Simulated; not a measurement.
# The vacancy V_O in AcClO (P4/nmm) at charge +2, part 2 of 2

Aim: the structure, spin and electronic states of V_O in AcClO (P4/nmm) with charge +2. The model is a cell of 48 host atoms with 1 O taken out.

Plane-wave PAW DFT, PBEsol and HSE06; relaxation and single points of a defect supercell at fixed charge in a uniform background.

So far: The starting structure; Relaxation, PBEsol.

### Step 3. Single point on the relaxed structure

Level of this step: plane-wave PAW DFT, PBEsol; single point of a supercell at fixed charge in a uniform background; PAW set dft+soft_1.

The relaxed structure is kept and the sampling changed to a 2×2×2 shifted mesh. This run also reports how far each state near the gap is spread.

The sampling is now a 2×2×2 shifted mesh.

qp2.semi/input.yaml reads:

```yaml
crystal:
  checkpoint: "../qp2.relax.run"
  host: checkpoint
total_charge: 2
basis:
  ecutwfc: 420
  xc_grid: 2
hamiltonian:
  xc: pbesol
  pseudopotentials:
    kind: paw
    paw: { Cl: "soft_1/Cl.paw", O: "soft_1/O.paw" }
    xc_functional: pbe
kpoints:
  mp_grid: { grid: [2, 2, 2], shift: [0.5, 0.5, 0.5] }
scf:
  occupations: { method: fixed }
  max_iter: 80
output:
  forces: true
  charged_corrections:
    epsilon: [4.22, 4.22, 4.09]
    static_epsilon: [15.22, 15.22, 10.58]
    defect_position: [0.5, 0.5, 0.5]
  eigenvalues: true
  eigenstates: { localisation: true }
  populations: true
checkpoint:
  read: "../qp2.relax.run"
  write: "../qp2.semi.run"
  compress: false
  write_wavefunctions: false
  write_every: 100000
```

Run with:

```sh
> dft run input.yaml --threads 4 --pin off --max-ram 17899MiB --backend cpu --events-out ev --progress --plain --runs-dir out
```

Numbers of over 12 decimals in the logs are rounded to 6 here.

The log of the run:

```text
[...]
Warning: at least one further symmetry operation maps every atom of the structure, as the run holds it, onto an atom to within 2.46e-5 (fractional), and is not used: no operation is sought that the atoms, as the run holds them, miss by more than 2.00e-5, [...]
[...]
crystal.checkpoint: the structure is that of <dir>, a `relax` run, at its step 5: its result, under pbesol at a charge of 2 e; 47 atoms read, 0 with a starting moment; crystal.structure_sha256 for this input is
Ac: projections on atomic orbitals take those of the free atom [Xe 4f14] 5d10 5f0 6s2 6p6 6d1 7s2, of charge +0.00 (hamiltonian.pseudopotentials.projection_atoms); [...]
[...]
Crystal: 47 atoms, lattice volume = 997.409 Å³
Basis set: ecut = 420 eV, 19475 PW (Γ), exchange–correlation on 128×128×216 points (8 copies of the dense FFT grid, shifted against one another)
Bands: 322, of which v1, the nominal top of the filled ones, is band 268 counted from 1 (267 counted from 0)
Symmetry: 1 space group operations
[...]
k-points: 4 of 8 (time reversal used)
[...]
Stability of the state it starts from, as read at its close in the unpolarized treatment: not read negative (Ritz values of 1 − χ₀K, real part plus size of imaginary part, from 1.2 to 2.3, by its mixing steps under no symmetry)
[...]
iter 1 solved again at ethr=2.02e-7 eV; its pass at ethr=3.10e-3 eV (dr2=1.08e-3 eV) is discarded
[...]
SCF iter   5: F=-279252.710176 eV  HF=-279252.710176 eV  |F-HF|=1.58e-8  |Δ(HF+E_count)|=   1.65e-7  Δρ=2.21e-6  dr2=4.75e-8  ethr=1.87e-11  ⟨swp⟩=20.5  Hψ=9368  notcnv=0
SCF 1 converged in 5 iterations: F = -279252.710176 eV  dr2 = 4.75e-8
[...]
SCF converged after 5 iterations
Free energy (F): -279252.710176 eV
[...]
Internal energy: -279252.710176 eV  (E = F + TS)
E sigma→0 (E₀):  -279252.710176 eV
Fermi energy:    9.617963 eV
[...]
--- Forces (eV/Å), atoms counted from 1 ---
  atom   1  Ac     0.00169619    -0.00375226     0.00239628
  atom   2  Ac    -0.00040429     0.00036369    -0.00020216
  [... 9 atoms left out ...]
  atom  12  O     -0.00293241    -0.00289314    -0.00019502
  [... 7 atoms left out ...]
  atom  20  Ac     0.00211088     0.00139925     0.00403677
  [... 3 atoms left out ...]
  atom  24  O      0.00889109    -0.00872780     0.00008397
  atom  25  Ac     0.00002357     0.00140685    -0.00498408
  [... 10 atoms left out ...]
  atom  36  O     -0.00779212     0.00755126     0.00025713
  atom  37  Ac    -0.00159458    -0.00177729    -0.00377989
  [... 1 atom left out ...]
  atom  39  Cl    -0.00149604    -0.00340234    -0.00460651
  [... 4 atoms left out ...]
  atom  44  Ac    -0.00125500    -0.00022955     0.00411947
  [... 1 atom left out ...]
  atom  46  Cl    -0.00362172    -0.00090458     0.00479600
  atom  47  O      0.00348508     0.00318947     0.00071763
  max |Σ_I F_I| component: 2.68e-5 eV/Å
[...]
F Makov-Payne    = n/a  (the rows are of the electrons' constant alone; dft place-levels tells what screens the charge)
[...]
--- Band table (eV) ---
[...]
[... further k-points left out ...]
--- Löwdin populations: 47 sites ---
  site symbol       q [e]
     0     Ac     20.3759
     1     Ac     20.4028
  [... 9 atoms left out ...]
    11      O      6.4151
  [... 7 atoms left out ...]
    19     Ac     20.4475
  [... 3 atoms left out ...]
    23      O      6.4149
    24     Ac     20.4475
  [... 10 atoms left out ...]
    35      O      6.4149
    36     Ac     20.4475
  [... 1 atom left out ...]
    38     Cl      7.0827
  [... 4 atoms left out ...]
    43     Ac     20.4475
  [... 1 atom left out ...]
    45     Cl      7.0827
    46      O      6.4151
  spilling = 0.001152 (of n_electrons = 536.000000)
```

Run time: 2 min. Hardware: 4 threads of Arm Neoverse V1, shared host; peak memory 6.1 GiB.

Under PBEsol at a 2×2×2 shifted mesh the largest force component on this structure is 0.01 eV/Å.

States next to the filling edge at the first k-point, on the run's own zero (eigenstates.tsv). The participation number counts the atoms that a state is spread over, of 47; bands count from 0.

| spin | band | energy (eV) | occupation | participation | largest share on | share |
| --- | --- | --- | --- | --- | --- | --- |
| both | 262 | 9.304 | 2.00 | 12.4 | O41 | 0.11 |
| both | 263 | 9.323 | 2.00 | 17.1 | O41 | 0.09 |
| both | 264 | 9.419 | 2.00 | 10.8 | O6 | 0.13 |
| both | 265 | 9.422 | 2.00 | 10.8 | O17 | 0.13 |
| both | 266 | 9.557 | 2.00 | 12.3 | O41 | 0.11 |
| both | 267 | 9.618 | 2.00 | 10.3 | O17 | 0.12 |
| both | 268 | 12.227 | 0.00 | 10.9 | Ac20 | 0.14 |
| both | 269 | 14.059 | 0.00 | 27.0 | Ac44 | 0.08 |
| both | 270 | 14.121 | 0.00 | 19.1 | Ac37 | 0.11 |
| both | 271 | 14.644 | 0.00 | 23.7 | Ac44 | 0.08 |
| both | 272 | 14.702 | 0.00 | 27.4 | Ac20 | 0.06 |

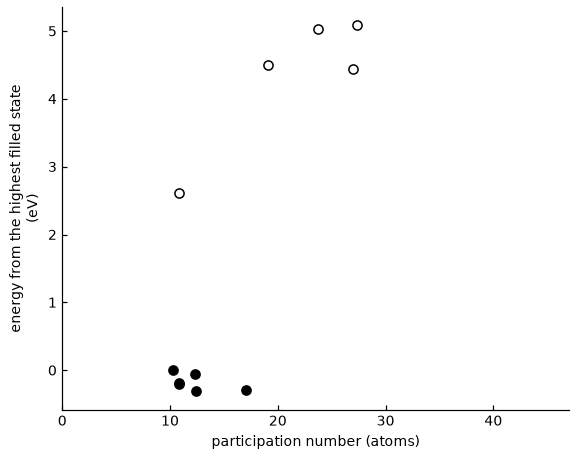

States next to the filling edge at the first k-point: energy against spread. Filled marks are occupied, open marks empty.

Under PBEsol at the first k-point of a 2×2×2 shifted mesh, the highest filled state is spread over 10 of 47 atoms, and the lowest empty one, 2.61 eV above it, is spread over 11 of 47 atoms.

Valence electrons by atom (Löwdin), nearest atoms first, with the excess over far atoms of the same element, which can also hold differences between inequivalent host sites (the log counts sites from 0):

| atom | distance from the centre (Å) | electrons | excess |
| --- | --- | --- | --- |
| Ac37 | 2.63 | 20.447 | 0.051 |
| Ac44 | 2.64 | 20.447 | 0.051 |
| Ac25 | 2.64 | 20.447 | 0.051 |
| Ac20 | 2.64 | 20.447 | 0.051 |
| O47 | 2.84 | 6.415 | 0.037 |
| O36 | 2.85 | 6.415 | 0.037 |
| O24 | 2.85 | 6.415 | 0.037 |
| O12 | 2.85 | 6.415 | 0.037 |

### Step 4. Levels and charges at this geometry, HSE06

Exact exchange opens the gap and lessens the self-interaction that spreads bound carriers; this run is a single point, since a relaxation would cost many times more. This run also reports how far each state near the gap is spread.

The sampling is now one point at (¼, ¼, ¼).

qp2.hyb/input.yaml reads:

```yaml
crystal:
  checkpoint: "../qp2.relax.run"
  host: checkpoint
total_charge: 2
basis:
  ecutwfc: 420
  xc_grid: 2
hamiltonian:
  xc: hse06
  pseudopotentials:
    kind: paw
    paw: { Cl: "soft_1/Cl.paw", O: "soft_1/O.paw" }
kpoints:
  mp_grid: { grid: [1, 1, 1], shift: [0.25, 0.25, 0.25] }
scf:
  occupations: { method: fixed }
  max_iter: 80
output:
  forces: true
  charged_corrections:
    epsilon: [4.22, 4.22, 4.09]
    static_epsilon: [15.22, 15.22, 10.58]
    defect_position: [0.5, 0.5, 0.5]
  eigenvalues: true
  eigenstates: { localisation: true }
  populations: true
checkpoint:
  read: "../qp2.relax.run"
  write: "../qp2.hyb.run"
  compress: false
  write_wavefunctions: false
  write_every: 100000
```

The log of the run:

```text
[...]
Warning: kpoints.mp_grid.shift: disabling space-group detection — at a shift other than 0 and half a step a hybrid functional's run that is held to the crystal's symmetry can end above its lowest state, and by default nothing tells of it, so the full k-mesh [...]
[...]
Warning: checkpoint.read: hamiltonian.xc differs: saved pbesol, current hse06; the SCF iterates under this deck's functional from the saved state
[...]
exact exchange: scf.exx.singularity resolves to wigner_seitz, which cuts the screened interaction at the faces of the exchange supercell's Wigner-Seitz cell, so that each pair interacts once, at the shortest of its separations (the periodic images that this [...]
[...]
davidson cushion auto → on  (no smearing: the cushion is to keep the highest requested band from converging to the state above it; pin scf.eigensolver.cushion to override)
Crystal: 47 atoms, lattice volume = 997.409 Å³
[...]
[... 10 atoms left out ...]
  atom  36  O     -0.03762047     0.03736287     0.00027679
  atom  37  Ac     0.00023841    -0.00204447     0.04916254
  [... 1 atom left out ...]
  atom  39  Cl    -0.01125431    -0.00124962    -0.02423386
  [... 4 atoms left out ...]
  atom  44  Ac    -0.00210939     0.00064404    -0.04896337
  [... 1 atom left out ...]
  atom  46  Cl    -0.00148508    -0.01087415     0.02459065
  atom  47  O     -0.03350213    -0.03356647     0.00072869
  max |Σ_I F_I| component: 3.79e-5 eV/Å
[...]
--- Band table (eV) ---
[...]
--- Löwdin populations: 47 sites ---
  site symbol       q [e]
     0     Ac     20.2213
     1     Ac     20.2500
  [... 9 atoms left out ...]
    11      O      6.5073
  [... 7 atoms left out ...]
    19     Ac     20.2928
  [... 3 atoms left out ...]
    23      O      6.5069
    24     Ac     20.2928
  [... 10 atoms left out ...]
    35      O      6.5069
    36     Ac     20.2928
  [... 1 atom left out ...]
    38     Cl      7.1456
  [... 4 atoms left out ...]
    43     Ac     20.2928
  [... 1 atom left out ...]
    45     Cl      7.1456
    46      O      6.5073
  spilling = 0.001291 (of n_electrons = 536.000000)
[key lines of the parts left out:]
Free energy (F): -282507.374492 eV
Fermi energy:    8.803717 eV
```

Run time: 15 min. Hardware: 4 threads; peak memory 7.5 GiB; 59 min of CPU time.

Under HSE06 at one point at (¼, ¼, ¼) the largest force component on this structure is 0.07 eV/Å.

Under HSE06 at one point at (¼, ¼, ¼), the highest filled state is spread over 10 of 47 atoms, and the lowest empty one, 3.93 eV above it, is spread over 11 of 47 atoms.

### Step 5. Summary of results

```yaml
charge: +2
total_moment: none, the run has no spin polarisation
energy_gained_in_the_first_finished_relaxation_of_this_state_as_set_up: 2.26 eV, from the randomly displaced start
largest_displacement_from_the_ideal_sites_pbesol: 0.19 Å
atoms_nearest_to_the_centre_pbesol: Ac 2.63, Ac 2.64, Ac 2.64, Ac 2.64, O 2.84, O 2.85, O 2.85, O 2.85 Å
highest_filled_state_at_the_first_k_point_pbesol_2x2x2_shifted_mesh: spread over 10 of 47 atoms
lowest_empty_state_at_the_first_k_point_pbesol_2x2x2_shifted_mesh: 2.61 eV above it, spread over 11 of 47 atoms
highest_filled_state_at_the_first_k_point_hse06_one_point_at: spread over 10 of 47 atoms
lowest_empty_state_at_the_first_k_point_hse06_one_point_at: 3.93 eV above it, spread over 11 of 47 atoms
```

What this shows: At charge +2 the cell relaxes by 2.26 eV from its start (a figure that depends in part on that start) in its first finished relaxation; after the last one (PBEsol) atoms stand up to 0.19 Å from the ideal sites; at the first k-point (PBEsol, 2×2×2 shifted mesh) the highest filled state is spread over 10 of 47 atoms and the lowest empty one lies 2.61 eV above it. The energy fell by 2.255 eV from the randomly displaced start; against the sites as typed, Cl15 ends farthest off, by 0.19 Å, once the mean shift is taken out. Limits (PBEsol results): the images are only 8.4 Å apart; PBEsol makes the gap too small and tends to spread out bound carriers; spin–orbit coupling, which can matter with heavy atoms, is left out.

[Logs are printed without paths, hosts, clocks, repeated set-up lines and the standing remarks that a program may print on its own settings, such as how far it seeks lower states.]

[Hosts, paths, dates, database ids (printed as entryN), source tags and the programs' standing remarks are cut or masked in the printed files.]

[A defect's name tells the site on which it was built; relaxed atoms can leave that site.]

[For some hosts the program warned that the k-mesh of the response run may be too coarse for force constants and the static dielectric constant; such warnings are not shown here.]
